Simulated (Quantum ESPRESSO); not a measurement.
# Run report: NbAs, relaxation of cell and atoms (part 1 of 2)

System: NbAs (I4₁md, 4 atoms in the cell).
Method: Kohn-Sham DFT of a periodic cell, PBEsol, DFT+U, GBRV 1.5 PBEsol, no spin polarisation (Quantum ESPRESSO 7.5).

The structure derives from an entry of the Crystallography Open Database.

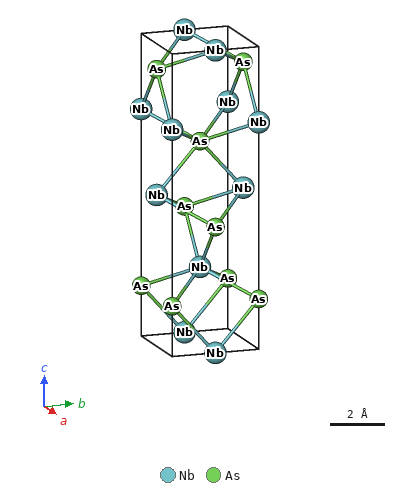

Fig. 1: The structure (ball-and-stick view of the cell 2 times as large as that of the calculation, set on its symmetry axes, seen slightly off an axis). An atom can appear more than once, as a periodic image. Near neighbours in the periodic cell (some may lie outside the picture): Nb has 6 As at 2.60 to 2.63 Å; As has 6 Nb at 2.60 to 2.63 Å.

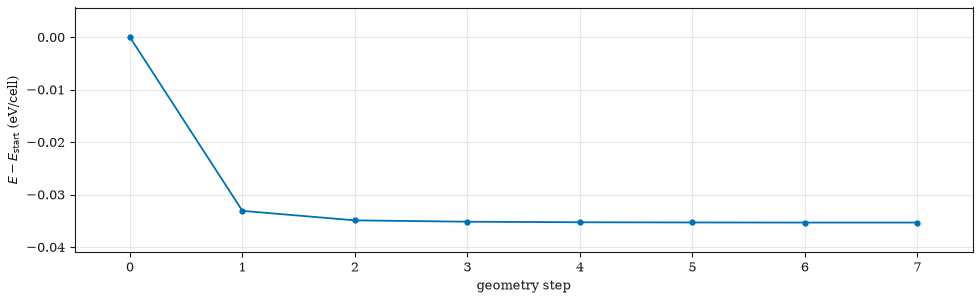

Fig. 2: Progress of the relaxation, step by step (steps are counted from 0).

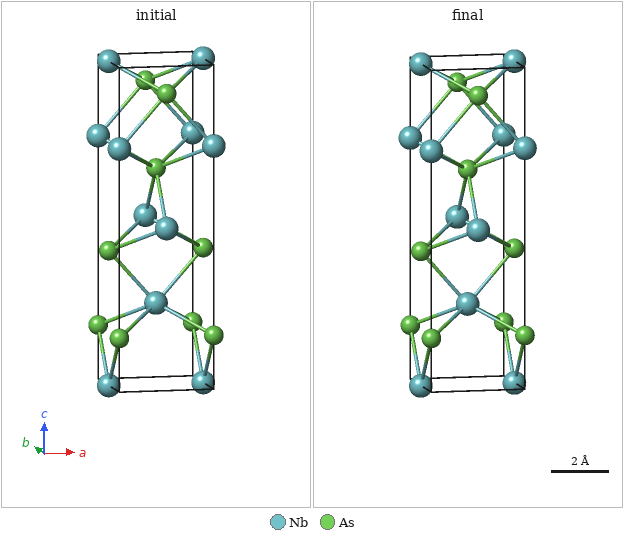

Fig. 3: Before (left) and after (right) the relaxation, at one scale (ball-and-stick view of the cell 2 times as large as that of the calculation, set on its symmetry axes, seen slightly off an axis). After 7 geometry steps the energy has fallen by 35.3 meV per cell of the calculation. Largest force component: 0.27 eV/Å at the start, 0.0005 eV/Å at the end. The largest moves relative to the cell, 0.012 Å, are those of Nb1, Nb2, As3 and As4. By element the largest moves are As 0.012 Å, Nb 0.012 Å. The drawn cell changes as follows: a = b 3.452 → 3.418 Å (−1.0 %), c 11.680 → 11.591 Å (−0.8 %); the volume changes by −2.7 %. Among the contacts that change: Nb1–As3 2.631 → 2.597 Å. The space group stays I4_1md (No. 109). (Atoms are counted from 1 in the order of the input.)

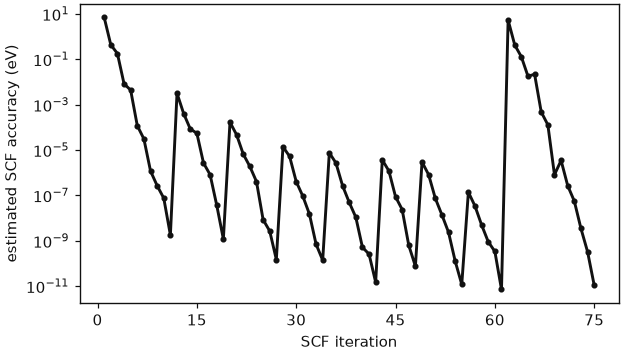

Fig. 4: Convergence of the self-consistent field: estimated SCF accuracy against the iteration. The field takes 75 iterations in all.

The input that produced these results follows, with the program's output.

The input
```
&CONTROL
  calculation = 'vc-relax'
  prefix = 'pwscf'
  outdir = './tmp'
  pseudo_dir = './pseudo'
  tprnfor = .true.
  tstress = .true.
  disk_io = 'low'
  nstep = 40
  forc_conv_thr = 0.0004
  etot_conv_thr = 1d-05
/
&SYSTEM
  ibrav = 0
  nat = 4
  ntyp = 2
  ecutwfc = 45
  ecutrho = 360
  nbnd = 29
  occupations = 'smearing'
  smearing = 'fd'
  degauss = 0.00367493
/
&ELECTRONS
  conv_thr = 8d-10
  electron_maxstep = 120
  mixing_beta = 0.3
/
&IONS
  ion_dynamics = 'bfgs'
/
&CELL
  cell_dynamics = 'bfgs'
  press = 0
  press_conv_thr = 0.3
/
ATOMIC_SPECIES
Nb    92.9064 nb_pbesol_v1.uspp.F.UPF
As    74.9216 as_pbesol_v1.uspp.F.UPF
CELL_PARAMETERS bohr
  -3.2613838322    3.2613838322   11.0360005678
   3.2613838322   -3.2613838322   11.0360005678
   3.2613838322    3.2613838322  -11.0360005678
ATOMIC_POSITIONS bohr
Nb     0.0000000000    3.2613838322    0.0000000000
Nb     0.0000000000    0.0000000000   16.5540008517
As     0.0000000000    3.2613838322    9.1819524724
As     0.0000000000    0.0000000000    3.6639521885
K_POINTS automatic
5 5 5 0 0 0
HUBBARD {atomic}
U Nb-4d 2.0
```

Launched with:
```bash
OMP_NUM_THREADS=1 mpirun -n 2 pw.x -nk 2 -in pw.in > pw.out
```

Log
```
This program is part of the open-source Quantum ESPRESSO suite
     for quantum simulation of materials; please cite
         "P. Giannozzi et al., J. Phys.:Condens. Matter 21 395502 (2009);
         "P. Giannozzi et al., J. Phys.:Condens. Matter 29 465901 (2017);
         "P. Giannozzi et al., J. Chem. Phys. 152 154105 (2020);
          URL
     in publications or presentations arising from this work. More details at

     Message from routine setup:
     using ibrav=0 with symmetry is DISCOURAGED, use correct ibrav instead

     K-points division:     npool     =       2
     Subspace diagonalization in iterative solution of the eigenvalue problem:
     a serial algorithm will be used

     G-vector sticks info
     --------------------
     sticks:   dense  smooth     PW     G-vecs:    dense   smooth      PW
     Sum        2909    1461    457                54091    19107    3347

     Using Slab Decomposition

     bravais-lattice index     =            0
     lattice parameter (alat)  =      11.9610  a.u.
     unit-cell volume          =     469.5432 (a.u.)^3
     number of atoms/cell      =            4
     number of atomic types    =            2
     number of electrons       =        36.00
     number of Kohn-Sham states=           29
     kinetic-energy cutoff     =      45.0000  Ry
     charge density cutoff     =     360.0000  Ry
     scf convergence threshold =      8.0E-10
     mixing beta               =       0.3000
     number of iterations used =            8  plain     mixing
     energy convergence thresh.=      1.0E-05
     force convergence thresh. =      4.0E-04
     press convergence thresh. =      3.0E-01
     Exchange-correlation= SLA  PW   PSX  PSC
                           (   1   4  10   8   0   0   0)
     nstep                     =           40

     Hubbard projectors: atomic
     Hubbard parameters of DFT+U (Dudarev formulation) in eV:
     U(Nb-4d) =  2.0000

     Internal variables: lda_plus_u =T, lda_plus_u_kind = 0

     Internal variables: orbital_resolved =F, hub_pot_fix =F, apply_U = F

     celldm(1)=  11.961043  celldm(2)=   0.000000  celldm(3)=   0.000000
     celldm(4)=   0.000000  celldm(5)=   0.000000  celldm(6)=   0.000000

     crystal axes: (cart. coord. in units of alat)
               a(1) = (  -0.272667   0.272667   0.922662 )
               a(2) = (   0.272667  -0.272667   0.922662 )
               a(3) = (   0.272667   0.272667  -0.922662 )

     reciprocal axes: (cart. coord. in units 2 pi/alat)
               b(1) = (  0.000000  1.833737  0.541910 )
               b(2) = (  1.833737  0.000000  0.541910 )
               b(3) = (  1.833737  1.833737  0.000000 )

     PseudoPot. # 1 for Nb read from file:
     nb_pbesol_v1.uspp.F.UPF
     Pseudo is Ultrasoft + core correction, Zval = 13.0
     Generated by new atomic code, or converted to UPF format
     Using radial grid of  887 points,  6 beta functions with:
                l(1) =   0
                l(2) =   0
                l(3) =   1
                l(4) =   1
                l(5) =   2
                l(6) =   2
     Q(r) pseudized with  6 coefficients,  rinner =    1.000   1.000   1.000
                                                       1.000   1.000

     PseudoPot. # 2 for As read from file:
     as_pbesol_v1.uspp.F.UPF
     Pseudo is Ultrasoft + core correction, Zval =  5.0
     Generated by new atomic code, or converted to UPF format
     Using radial grid of  875 points,  6 beta functions with:
                l(1) =   0
                l(2) =   0
                l(3) =   1
                l(4) =   1
                l(5) =   2
                l(6) =   2
     Q(r) pseudized with  8 coefficients,  rinner =    1.300   1.300   1.300
                                                       1.300   1.300

     atomic species   valence    mass     pseudopotential
     Nb               13.00    92.90640     Nb( 1.00)
     As                5.00    74.92160     As( 1.00)

      8 Sym. Ops. (no inversion) found ( 4 have fractional translation)

   Cartesian axes

     site n.     atom                  positions (alat units)
         1        Nb     tau(   1) = (   0.0000000   0.2726672   0.0000000  )
         2        Nb     tau(   2) = (   0.0000000   0.0000000   1.3839931  )
         3        As     tau(   3) = (   0.0000000   0.2726672   0.7676548  )
         4        As     tau(   4) = (   0.0000000   0.0000000   0.3063238  )

     number of k points=    18  Fermi-Dirac smearing, width (Ry)=  0.0037
                       cart. coord. in units 2pi/alat
        k(    1) = (   0.0000000   0.0000000   0.0000000), wk =   0.0160000
        k(    2) = (   0.3667475   0.3667475   0.0000000), wk =   0.0640000
        k(    3) = (   0.7334950   0.7334950   0.0000000), wk =   0.0640000
        k(    4) = (   0.3667475   0.0000000   0.1083820), wk =   0.1280000
        k(    5) = (   0.7334950   0.3667475   0.1083820), wk =   0.2560000
        k(    6) = (   1.1002425   0.7334950   0.1083820), wk =   0.1280000
        k(    7) = (   0.7334950   0.0000000   0.2167641), wk =   0.1280000
        k(    8) = (   1.1002425   0.3667475   0.2167641), wk =   0.2560000
        k(    9) = (   0.3667475  -0.3667475   0.2167641), wk =   0.1280000
        k(   10) = (   0.7334950   0.7334950   0.2167641), wk =   0.1280000
        k(   11) = (   0.0000000   0.0000000   0.2167641), wk =   0.0320000
        k(   12) = (   0.0000000  -0.3667475   0.3251461), wk =   0.1280000
        k(   13) = (  -0.0000000   1.1002425  -0.1083820), wk =   0.1280000
        k(   14) = (  -1.4669900  -0.3667475  -0.1083820), wk =   0.1280000
        k(   15) = (   0.0000000   0.7334950   0.0000000), wk =   0.0640000
        k(   16) = (   0.3667475   1.1002425   0.0000000), wk =   0.1280000
        k(   17) = (   0.0000000   0.0000000   0.4335282), wk =   0.0320000
        k(   18) = (  -0.0000000   1.4669900   0.0000000), wk =   0.0640000

     Dense  grid:    54091 G-vectors     FFT dimensions: (  80,  80,  80)

     Smooth grid:    19107 G-vectors     FFT dimensions: (  60,  60,  54)

     Initial potential from superposition of free atoms

     starting charge      35.9946, renormalised to      36.0000

     STARTING HUBBARD OCCUPATIONS:

     =================== HUBBARD OCCUPATIONS ===================
     ------------------------ ATOM    1 ------------------------
     Tr[ns(  1)] =   4.00000
     eigenvalues:
       0.400  0.400  0.400  0.400  0.400
     eigenvectors (columns):
       1.000  0.000  0.000  0.000  0.000
       0.000  1.000  0.000  0.000  0.000
       0.000  0.000  1.000  0.000  0.000
       0.000  0.000  0.000  1.000  0.000
       0.000  0.000  0.000  0.000  1.000
     occupation matrix ns (before diag.):
       0.400  0.000  0.000  0.000  0.000
       0.000  0.400  0.000  0.000  0.000
       0.000  0.000  0.400  0.000  0.000
       0.000  0.000  0.000  0.400  0.000
       0.000  0.000  0.000  0.000  0.400
     ------------------------ ATOM    2 ------------------------
     Tr[ns(  2)] =   4.00000
     eigenvalues:
       0.400  0.400  0.400  0.400  0.400
     eigenvectors (columns):
       1.000  0.000  0.000  0.000  0.000
       0.000  1.000  0.000  0.000  0.000
       0.000  0.000  1.000  0.000  0.000
       0.000  0.000  0.000  1.000  0.000
       0.000  0.000  0.000  0.000  1.000
     occupation matrix ns (before diag.):
       0.400  0.000  0.000  0.000  0.000
       0.000  0.400  0.000  0.000  0.000
       0.000  0.000  0.400  0.000  0.000
       0.000  0.000  0.000  0.400  0.000
       0.000  0.000  0.000  0.000  0.400

     Number of occupied Hubbard levels =    8.0000

     Atomic wfc used for Hubbard projectors are NOT orthogonalized

     Starting wfcs are   34 randomized atomic wfcs

     Self-consistent Calculation

     iteration #  1     ecut=    45.00 Ry     beta= 0.30
     Davidson diagonalization with overlap
     ethr =  1.00E-02,  avg # of iterations =  5.0

     =================== HUBBARD OCCUPATIONS ===================
     ------------------------ ATOM    1 ------------------------
     Tr[ns(  1)] =   5.73931
     eigenvalues:
       0.556  0.566  0.570  0.579  0.599
     eigenvectors (columns):
      -0.000 -0.000 -0.000 -0.024  1.000
      -0.000  0.000 -1.000 -0.000 -0.000
      -0.000  1.000  0.000 -0.000 -0.000
       0.000 -0.000  0.000 -1.000 -0.024
       1.000  0.000 -0.000  0.000  0.000
     occupation matrix ns (before diag.):
       0.599 -0.000 -0.000 -0.000  0.000
      -0.000  0.570 -0.000  0.000  0.000
      -0.000 -0.000  0.566  0.000  0.000
      -0.000  0.000  0.000  0.579 -0.000
       0.000  0.000  0.000 -0.000  0.556
     ------------------------ ATOM    2 ------------------------
     Tr[ns(  2)] =   5.73931
     eigenvalues:
       0.556  0.566  0.570  0.579  0.599
     eigenvectors (columns):
      -0.000  0.000  0.000  0.024  1.000
      -0.000  1.000 -0.000 -0.000 -0.000
      -0.000  0.000  1.000 -0.000 -0.000
       0.000 -0.000 -0.000 -1.000  0.024
       1.000  0.000  0.000  0.000  0.000
     occupation matrix ns (before diag.):
       0.599 -0.000 -0.000  0.000  0.000
      -0.000  0.566 -0.000  0.000  0.000
      -0.000 -0.000  0.570  0.000  0.000
       0.000  0.000  0.000  0.579 -0.000
       0.000  0.000  0.000 -0.000  0.556

     Number of occupied Hubbard levels =   11.4786

     total energy              =    -315.58414708 Ry
     estimated scf accuracy    <       0.52306528 Ry

     iteration #  2     ecut=    45.00 Ry     beta= 0.30
     Davidson diagonalization with overlap
     ethr =  1.45E-03,  avg # of iterations =  2.0

     total energy              =    -315.68823775 Ry
     estimated scf accuracy    <       0.03246007 Ry

     iteration #  3     ecut=    45.00 Ry     beta= 0.30
     Davidson diagonalization with overlap
     ethr =  9.02E-05,  avg # of iterations =  3.9

     total energy              =    -315.68941921 Ry
     estimated scf accuracy    <       0.01311655 Ry

     iteration #  4     ecut=    45.00 Ry     beta= 0.30
     Davidson diagonalization with overlap
     ethr =  3.64E-05,  avg # of iterations =  2.2

     total energy              =    -315.69051917 Ry
     estimated scf accuracy    <       0.00061507 Ry

     iteration #  5     ecut=    45.00 Ry     beta= 0.30
     Davidson diagonalization with overlap
     ethr =  1.71E-06,  avg # of iterations =  5.5

     total energy              =    -315.69060828 Ry
     estimated scf accuracy    <       0.00032076 Ry

     iteration #  6     ecut=    45.00 Ry     beta= 0.30
     Davidson diagonalization with overlap
     ethr =  8.91E-07,  avg # of iterations =  2.0
```

Cost: the PBEsol+U cell relaxation behind this (4 atoms in its input) took 1.9 min of wall time on 2 MPI ranks of AMD EPYC 9R45 (Zen 5). The host was shared with other jobs.
